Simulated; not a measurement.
Single-point calculation, with input and output: Sn

System: Sn (slab, 12 atoms in the cell).
Method: DFT PBE, scalar-relativistic, plane waves, PAW, no spin polarisation.

The structure derives from an entry of the Crystallography Open Database. It belongs to a series of runs on one base structure; here: the slab at its places in the relaxed adsorbed structure. Figures and captions count atoms from 1; the log counts them from 0 in places.

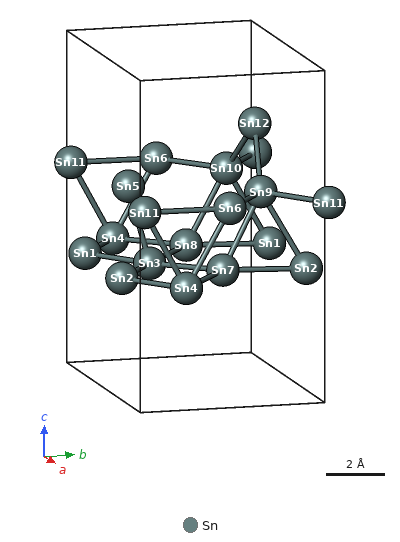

**Figure 1.** The input geometry (ball-and-stick view of the cell of the calculation, with the vacuum cut short, seen slightly off an axis; atoms are numbered from 1 in the order of the input).

Input file:
```yaml
crystal:
  lattice:
    - [9.4134234586, 0.0, 0.0]
    - [0.0, 6.6562955618, 0.0]
    - [0.0, 0.0, 24.4323117293]
  atoms:
    - { symbol: Sn, position: [0.25, 0.0, 0.3274352459] }
    - { symbol: Sn, position: [0.75, 0.0, 0.3274352459] }
    - { symbol: Sn, position: [0.5, 0.25, 0.3274352459] }
    - { symbol: Sn, position: [0.0, 0.25, 0.3274352459] }
    - { symbol: Sn, position: [0.5, 0.1348050325, 0.4407528042] }
    - { symbol: Sn, position: [0.0, 0.485900506, 0.4398531541] }
    - { symbol: Sn, position: [0.7492712797, 0.5477531743, 0.3313723327] }
    - { symbol: Sn, position: [0.2507287203, 0.5477531743, 0.3313723327] }
    - { symbol: Sn, position: [0.7332996966, -0.240465037, 0.4408098126] }
    - { symbol: Sn, position: [0.2667003034, -0.240465037, 0.4408098126] }
    - { symbol: Sn, position: [0.0, 0.0231891773, 0.4405311319] }
    - { symbol: Sn, position: [0.5, -0.1800577388, 0.521831928] }
basis:
  ecutwfc: 420
kpoints:
  mp_grid: { grid: [2, 3, 1] }
hamiltonian:
  xc: pbe
scf:
  occupations: { method: gaussian, width: 0.1 }
output:
  forces: true
  eigenvalues: true
  write_density: true
  volumetric_format: npy
efield:
  axis: 3
  dipole_correction: true
  ramp_width: 0.04
```

Run as:
```bash
dft run input.yaml --threads 4 --pin off --max-ram 10240MiB --backend cpu --events-out ev --progress --plain --runs-dir out
```

Output:
```
Engine: dft, aarch64-unknown-linux-gnu
Pseudopotentials: kind: paw
Pseudopotential: Sn, paw, valence charge 14, recommended cutoff 420 eV (normal), Sn.paw
Functional definition: PBE
  parameter kappa = 0.804
  parameter beta = 0.06672455060314922
  exchange = pbe_x(kappa = kappa, mu = beta*pi^2/3)
  correlation = pbe_c(beta = beta)
Crystal: 12 atoms, lattice volume = 1530.893 Å³
Basis set: ecut = 420 eV, 29913 PW (Γ), exchange–correlation on 128×90×360 points (8 copies of the dense FFT grid, shifted against one another)
Bands: 101, of which v1, the nominal top of the filled ones, is band 84 counted from 1 (83 counted from 0)
Symmetry: 2 space group operations
Space group: Pm (ITA 6), of the structure as read, at distance tolerance 1.2e-4 Å
k-points: 4 of 6 (time reversal used)
Non-local potential: Sn, projectors of the file, l = 0: 2, l = 1: 2, l = 2: 2, l = 3: 2
PAW form: soft (Blöchl's): semilocal exchange-correlation on the pseudo side does not see the compensation charge
PAW one-centre angular grid: Sn, 590 points (default); XC on 64 Gauss nodes
Initial density: superposition of atomic densities (neutral atoms: chi_scale 0, normalization atom), corrected by the library's trained network
Initial wavefunctions: pseudopotential atomic-orbital guess
Functional: x = pbe(κ = 0.804, μ = 0.2195149727645171), c = pbe(β = 0.06672455060314922)
SCF iter   1: F=—  HF=-72287.041712 eV  |F-HF|=—  |Δ(HF+E_count)|=         —  Δρ=1.39e-3  dr2=6.75e-2  ethr=1.77e-3  p=-0.012 e·Å  D=-1.37e-3 V/Å  ΔV_dip=0.03 eV  dr2_dipole=2.31e-3  V_vac-E_F(+/−)=4.01/3.98 eV  ⟨swp⟩=9.8  Hψ=1818  notcnv=0
efield: sawtooth ramp at fractional position 0.9046 (placed from the atoms, in the widest stretch of the axis that holds none; the zero of the levels goes with the place), width 0.0400; the density the first Hamiltonian is built on has a dipole p = -0.012 e·Å; the dipole correction subtracts the counter field D = -1.37e-3 V/Å, which shifts the + side's vacuum level by +0.03 eV against the − side's; the planar-averaged density in the ramp window peaks in size at 1.6e-6 e/Å³
preconditioner: auto → Resta (q_TF=auto, 1.888 Å⁻¹)  ε∞=1.4  [insulator: Δε(μ)=0.321 eV  Ē_g=18.618 eV  σ=0.100 eV  W_gap=0.98  n_scr=160 (ndim 8)  ℏωp=12.3 eV  f_vac=0.688  D(μ)=0.43/eV (n_scr^D=0)  ε∞_Penn≈1.4  vacuum switching on, ρ_ref=2.5e-2 e/Å³]
SCF iter   2: F=—  HF=-72287.041576 eV  |F-HF|=—  |Δ(HF+E_count)|=   1.36e-4  Δρ=8.91e-4  dr2=1.25e-1  ethr=4.02e-5  p=0.062 e·Å  D=7.34e-3 V/Å  ΔV_dip=-0.18 eV  dr2_dipole=3.14e-2  V_vac-E_F(+/−)=3.94/4.12 eV  ⟨swp⟩=3.0  Hψ=909  notcnv=0  defer=15
SCF iter   3: F=—  HF=-72287.060737 eV  |F-HF|=—  |Δ(HF+E_count)|=   1.92e-2  Δρ=1.02e-3  dr2=3.45e-1  ethr=4.02e-5  p=-0.085 e·Å  D=-1.01e-2 V/Å  ΔV_dip=0.25 eV  dr2_dipole=1.09e-1  V_vac-E_F(+/−)=4.11/3.87 eV  ⟨swp⟩=2.0  Hψ=458  notcnv=0  defer=15  recentre
SCF iter   4: F=—  HF=-72287.030787 eV  |F-HF|=—  |Δ(HF+E_count)|=   2.99e-2  Δρ=4.38e-4  dr2=1.09e-2  ethr=4.02e-5  p=0.024 e·Å  D=2.80e-3 V/Å  ΔV_dip=-0.07 eV  dr2_dipole=2.09e-3  V_vac-E_F(+/−)=3.97/4.04 eV  ⟨swp⟩=2.0  Hψ=453  notcnv=0  defer=13
SCF iter   5: F=—  HF=-72287.030890 eV  |F-HF|=—  |Δ(HF+E_count)|=   1.03e-4  Δρ=1.41e-4  dr2=4.40e-4  ethr=6.48e-6  p=0.011 e·Å  D=1.29e-3 V/Å  ΔV_dip=-0.03 eV  dr2_dipole=7.48e-7  V_vac-E_F(+/−)=3.98/4.01 eV  ⟨swp⟩=2.0  Hψ=442  notcnv=0  defer=13
SCF iter   6: F=—  HF=-72287.031009 eV  |F-HF|=—  |Δ(HF+E_count)|=   1.19e-4  Δρ=6.73e-5  dr2=7.28e-5  ethr=2.62e-7  p=0.011 e·Å  D=1.26e-3 V/Å  ΔV_dip=-0.03 eV  dr2_dipole=2.71e-7  V_vac-E_F(+/−)=3.98/4.01 eV  ⟨swp⟩=2.0  Hψ=454  notcnv=0  defer=13
SCF iter   7: F=—  HF=-72287.031187 eV  |F-HF|=—  |Δ(HF+E_count)|=   1.78e-4  Δρ=2.64e-5  dr2=1.59e-5  ethr=4.33e-8  p=0.010 e·Å  D=1.23e-3 V/Å  ΔV_dip=-0.03 eV  dr2_dipole=1.62e-9  V_vac-E_F(+/−)=3.98/4.01 eV  ⟨swp⟩=2.5  Hψ=706  notcnv=0  defer=13
SCF iter   8: F=—  HF=-72287.031192 eV  |F-HF|=—  |Δ(HF+E_count)|=   4.69e-6  Δρ=1.07e-5  dr2=1.92e-6  ethr=9.49e-9  p=0.010 e·Å  D=1.21e-3 V/Å  ΔV_dip=-0.03 eV  dr2_dipole=1.12e-8  V_vac-E_F(+/−)=3.98/4.01 eV  ⟨swp⟩=2.0  Hψ=451  notcnv=0  defer=13
SCF iter   9: F=—  HF=-72287.031193 eV  |F-HF|=—  |Δ(HF+E_count)|=   1.17e-6  Δρ=2.90e-6  dr2=2.23e-7  ethr=1.14e-9  p=0.010 e·Å  D=1.22e-3 V/Å  ΔV_dip=-0.03 eV  dr2_dipole=4.02e-9  V_vac-E_F(+/−)=3.98/4.01 eV  ⟨swp⟩=2.5  Hψ=632  notcnv=0  defer=13
SCF iter  10: F=-72287.031193 eV  HF=-72287.031193 eV  |F-HF|=5.74e-8  |Δ(HF+E_count)|=   2.00e-7  Δρ=1.04e-6  dr2=2.07e-8  ethr=5.95e-11  p=0.010 e·Å  D=1.22e-3 V/Å  ΔV_dip=-0.03 eV  dr2_dipole=3.01e-10  V_vac-E_F(+/−)=3.98/4.01 eV  ⟨swp⟩=17.0  Hψ=1812  notcnv=0
SCF 1 converged in 10 iterations: F = -72287.031193 eV  dr2 = 2.07e-8
  greatest PAW one-centre occupation: 0.991 electrons in one spin orbital (limit 2), on the Sn atom at site 4 (counted from 0), in its partial waves of l = 2
```

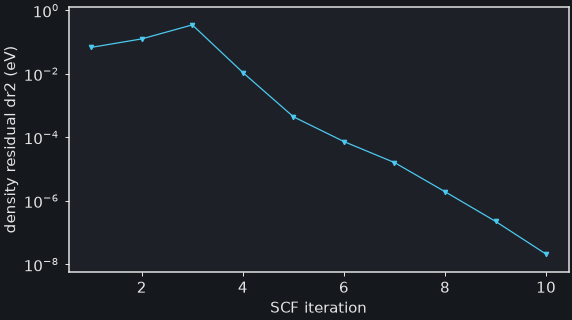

**Figure 2.** Convergence of the self-consistent field: density residual dr2 against the SCF iteration. The residual comes down, with one marked jump up, by a factor of about 3, at step 3.

```
SCF converged after 10 iterations
Free energy (F): -72287.031193 eV
Harris-Foulkes:  -72287.031193 eV  (|F-HF|=5.74e-8)
Internal energy: -72287.028900 eV  (E = F + TS)
E sigma→0 (E₀):  -72287.030047 eV
Entropy (-TS):   -0.002293 eV (-0.191 meV/atom)
Fermi energy:    -0.838076 eV
Dipole field:    D = 0.001211 V/Å  (p = 0.010248 e·Å, saw-weighted, corrected)
Work function:   Φ+ = 3.9805 eV   Φ− = 4.0101 eV
Levels:          The Fermi level and band energies are counted from a zero that moves with the ramp; work functions are not
--- Per-component energies (eV) ---
  E_band       = -2916.482220
  E_kinetic    = 2227.901204
  E_local      = -110536.272494  (includes V_loc(G=0)·N_el)
  E_nonlocal   = -390.667573
  E_hartree    = 55586.097557
  E_xc         = -4585.350663
  E_vxc        = -1143.529973  (∫ρ·V_xc dr)
  E_paw        = -49624.948836  (= ΣΔE_a)
  E_vpaw       = -4246.287201  (= ΣTr[D̂ρ^β])
  E_aug_tail   = -0.000005  (compensation charges beyond the density's cutoff)
  E_efield     = 0.000006  (sawtooth field / dipole correction)
  E_vefield    = 0.165142  (∫n·V_field dr)
  E_ewald      = 35036.211905
  E_smearing   = -0.002293  (= −TS)
  E_closure    = 0.000000  (closes the sum)
  Σ components = -72287.031193   (vs F -72287.031193, Δ=0.00e0)
--- Forces (eV/Å), atoms counted from 1 ---
  atom   1  Sn     0.10531335    -0.57541965     0.19335144
  atom   2  Sn    -0.10531335    -0.57541965     0.19335144
  atom   3  Sn     0.00000000     0.50292313    -0.22725192
  atom   4  Sn     0.00000000     0.64363513    -0.14019506
  atom   5  Sn     0.00000000    -0.00910579     0.02270579
  atom   6  Sn     0.00000000    -0.03287990    -0.02767327
  atom   7  Sn     0.01102618    -0.01656814     0.01015848
  atom   8  Sn    -0.01102618    -0.01656814     0.01015848
  atom   9  Sn    -0.00028481     0.00654619     0.01580354
  atom  10  Sn     0.00028481     0.00654619     0.01580354
  atom  11  Sn     0.00000000     0.06222690     0.01383971
  atom  12  Sn     0.00000000     0.00409386    -0.08002565
  max |Σ_I F_I| component: 2.65e-5 eV/Å
--- Band table (eV) ---
  k-point 0: bands = ["-22.5311", "-22.4897", "-22.4679", "-22.4550", "-22.4483", "-22.4235", "-22.4226", "-22.4173", "-22.3922", "-22.3886", "-22.3712", "-22.3698", "-22.3661", "-22.3568", "-22.3531", "-22.3477", "-22.3411", "-22.3395", "-22.3313", "-22.3290", "-22.3200", "-22.3155", "-22.3100", "-22.3063", "-22.3061", "-22.2942", "-22.2830", "-22.2820", "-22.2712", "-22.2662", "-22.2649", "-22.2571", "-22.2384", "-22.2281", "-22.2223", "-22.2059", "-22.2022", "-22.2004", "-22.1919", "-22.1832", "-22.1666", "-22.1640", "-22.1379", "-22.1205", "-22.1201", "-22.1153", "-22.1105", "-22.0920", "-22.0908", "-22.0797", "-22.0725", "-22.0661", "-22.0579", "-22.0540", "-22.0536", "-22.0520", "-22.0330", "-22.0310", "-22.0271", "-22.0100", "-10.9896", "-9.5440", "-9.4720", "-9.3564", "-7.9393", "-7.6602", "-7.4572", "-7.2345", "-6.4022", "-6.2870", "-6.0231", "-5.1583", "-4.3114", "-3.7592", "-3.3135", "-3.2302", "-3.1105", "-2.6045", "-2.4317", "-2.3734", "-1.5318", "-1.4816", "-1.4046", "-0.9890", "-0.5519", "-0.4824", "-0.2111", "0.1301", "0.3325", "0.4624", "0.6806", "0.7604", "1.2137", "1.3228", "2.0912", "2.1301", "2.4664", "2.6776", "2.8229", "2.8254", "3.0222"]
  k-point 1: bands = ["-22.5258", "-22.5099", "-22.4572", "-22.4519", "-22.4217", "-22.4184", "-22.4146", "-22.3989", "-22.3885", "-22.3831", "-22.3709", "-22.3701", "-22.3589", "-22.3556", "-22.3472", "-22.3424", "-22.3418", "-22.3275", "-22.3265", "-22.3239", "-22.3221", "-22.3145", "-22.3131", "-22.3055", "-22.3037", "-22.2927", "-22.2920", "-22.2823", "-22.2750", "-22.2696", "-22.2652", "-22.2615", "-22.2564", "-22.2411", "-22.2315", "-22.2229", "-22.2145", "-22.2006", "-22.1872", "-22.1763", "-22.1683", "-22.1659", "-22.1426", "-22.1295", "-22.1218", "-22.1123", "-22.1017", "-22.0937", "-22.0923", "-22.0805", "-22.0759", "-22.0633", "-22.0627", "-22.0562", "-22.0517", "-22.0473", "-22.0447", "-22.0344", "-22.0296", "-22.0112", "-10.6777", "-9.7687", "-9.2611", "-9.1384", "-8.7322", "-7.9048", "-7.8459", "-7.2099", "-6.9285", "-6.4551", "-5.6812", "-4.5935", "-3.5519", "-3.3735", "-2.9500", "-2.8582", "-2.6190", "-2.5439", "-2.2285", "-2.1943", "-1.8812", "-1.6329", "-1.5225", "-1.0780", "-0.6713", "-0.3103", "0.2941", "0.4301", "0.5779", "0.6034", "0.7806", "0.8911", "1.1390", "1.2150", "1.3171", "1.5203", "2.0107", "2.2581", "2.2706", "2.4970", "2.7972"]
  k-point 2: bands = ["-22.5296", "-22.4942", "-22.4734", "-22.4465", "-22.4388", "-22.4273", "-22.4231", "-22.4165", "-22.3961", "-22.3912", "-22.3715", "-22.3711", "-22.3685", "-22.3571", "-22.3550", "-22.3424", "-22.3408", "-22.3373", "-22.3280", "-22.3252", "-22.3209", "-22.3164", "-22.3122", "-22.3077", "-22.3053", "-22.2972", "-22.2945", "-22.2841", "-22.2711", "-22.2679", "-22.2586", "-22.2521", "-22.2381", "-22.2284", "-22.2189", "-22.2060", "-22.2018", "-22.1990", "-22.1967", "-22.1826", "-22.1669", "-22.1635", "-22.1386", "-22.1238", "-22.1206", "-22.1162", "-22.0944", "-22.0920", "-22.0894", "-22.0728", "-22.0713", "-22.0701", "-22.0637", "-22.0593", "-22.0545", "-22.0462", "-22.0379", "-22.0353", "-22.0270", "-22.0090", "-10.6638", "-10.5199", "-9.2160", "-8.7350", "-8.1207", "-7.9305", "-7.3859", "-6.7440", "-6.4795", "-5.9472", "-5.8604", "-5.8003", "-4.3597", "-4.2303", "-3.7077", "-3.0583", "-2.9588", "-2.6584", "-2.3584", "-2.2692", "-2.0017", "-1.4436", "-1.2569", "-1.0508", "-0.1207", "-0.0084", "0.0592", "0.2848", "0.3463", "0.4487", "0.6316", "1.1100", "1.2441", "1.2837", "1.9682", "2.3582", "2.5345", "2.6133", "2.6268", "2.7190", "3.0309"]
  k-point 3: bands = ["-22.5253", "-22.5045", "-22.4742", "-22.4472", "-22.4206", "-22.4101", "-22.4055", "-22.4021", "-22.3949", "-22.3836", "-22.3714", "-22.3698", "-22.3582", "-22.3513", "-22.3508", "-22.3450", "-22.3401", "-22.3326", "-22.3324", "-22.3250", "-22.3209", "-22.3175", "-22.3148", "-22.3114", "-22.3039", "-22.2938", "-22.2866", "-22.2806", "-22.2688", "-22.2681", "-22.2645", "-22.2544", "-22.2513", "-22.2396", "-22.2309", "-22.2297", "-22.2127", "-22.2007", "-22.1903", "-22.1764", "-22.1690", "-22.1615", "-22.1442", "-22.1354", "-22.1190", "-22.1131", "-22.0947", "-22.0931", "-22.0920", "-22.0795", "-22.0706", "-22.0687", "-22.0632", "-22.0594", "-22.0543", "-22.0515", "-22.0439", "-22.0382", "-22.0265", "-22.0090", "-10.3152", "-10.2738", "-9.3512", "-9.2987", "-8.5334", "-8.1970", "-7.1575", "-6.9434", "-6.4641", "-6.3701", "-5.9525", "-5.7735", "-3.3445", "-3.3005", "-2.9160", "-2.8953", "-2.8711", "-2.5924", "-2.4672", "-2.0575", "-1.8059", "-1.8043", "-1.5236", "-1.2342", "-0.3685", "-0.1013", "0.2274", "0.3200", "0.6508", "0.7000", "1.0577", "1.1398", "1.4049", "1.4622", "1.6900", "1.8714", "2.1547", "2.2238", "2.4323", "2.6158", "3.0045"]
```

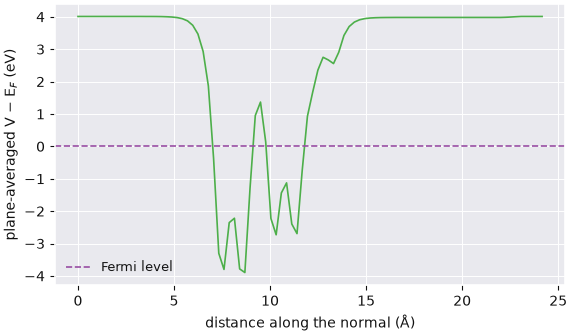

**Figure 3.** Plane average of the electrostatic potential energy of an electron across the cell, from the Fermi level. The vacuum level lies 3.98 eV above the Fermi level on the upper side and 4.01 eV on the lower.

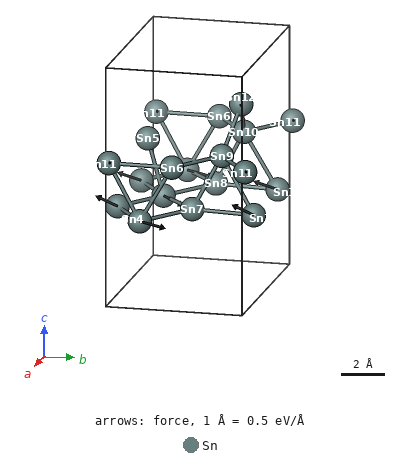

**Figure 4.** Forces on the atoms as black arrows (ball-and-stick view of the cell of the calculation, with the vacuum cut short, seen slightly off an axis; atoms are numbered from 1 in the order of the input); the smallest are left out. The largest act on Sn4 (0.66 eV/Å); Sn1, Sn2 (0.62 eV/Å); Sn3 (0.55 eV/Å). The geometry is not a stationary point of this energy.

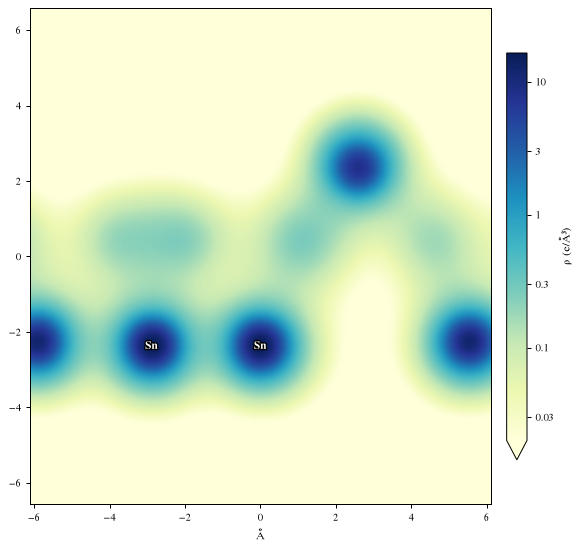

**Figure 5.** Valence electron density on the (110) plane of the calculation cell, a cut from vacuum to vacuum. The section cuts through Sn sites. Sn–Sn (2.88 Å): the density is about 0.3 e/Å³ at the midpoint. The density dies away to nearly zero in the vacuum. The fields are those of the smooth PAW valence density.

Results in brief:

```json
{"quantity": "outcome", "value": "converged"}
{"quantity": "electrons treated", "value": "168"}
{"quantity": "free energy", "value": "−72287.0312 eV"}
{"quantity": "work function, top face", "value": "3.98 eV"}
{"quantity": "work function, bottom face", "value": "4.01 eV"}
{"quantity": "Fermi energy", "value": "−0.838 eV"}
{"quantity": "gap on the k-point mesh", "value": "0.32 eV"}
{"quantity": "work function (upper face)", "value": "3.98 eV"}
{"quantity": "largest force (length of the vector)", "value": "0.659 eV/Å"}
{"quantity": "hardware", "value": "4 threads of Arm Neoverse V1, 24 GiB of memory available, shared host"}
{"quantity": "wall time", "value": "25 s (CPU time 79 s)"}
{"quantity": "peak memory", "value": "2.5 GiB"}
```
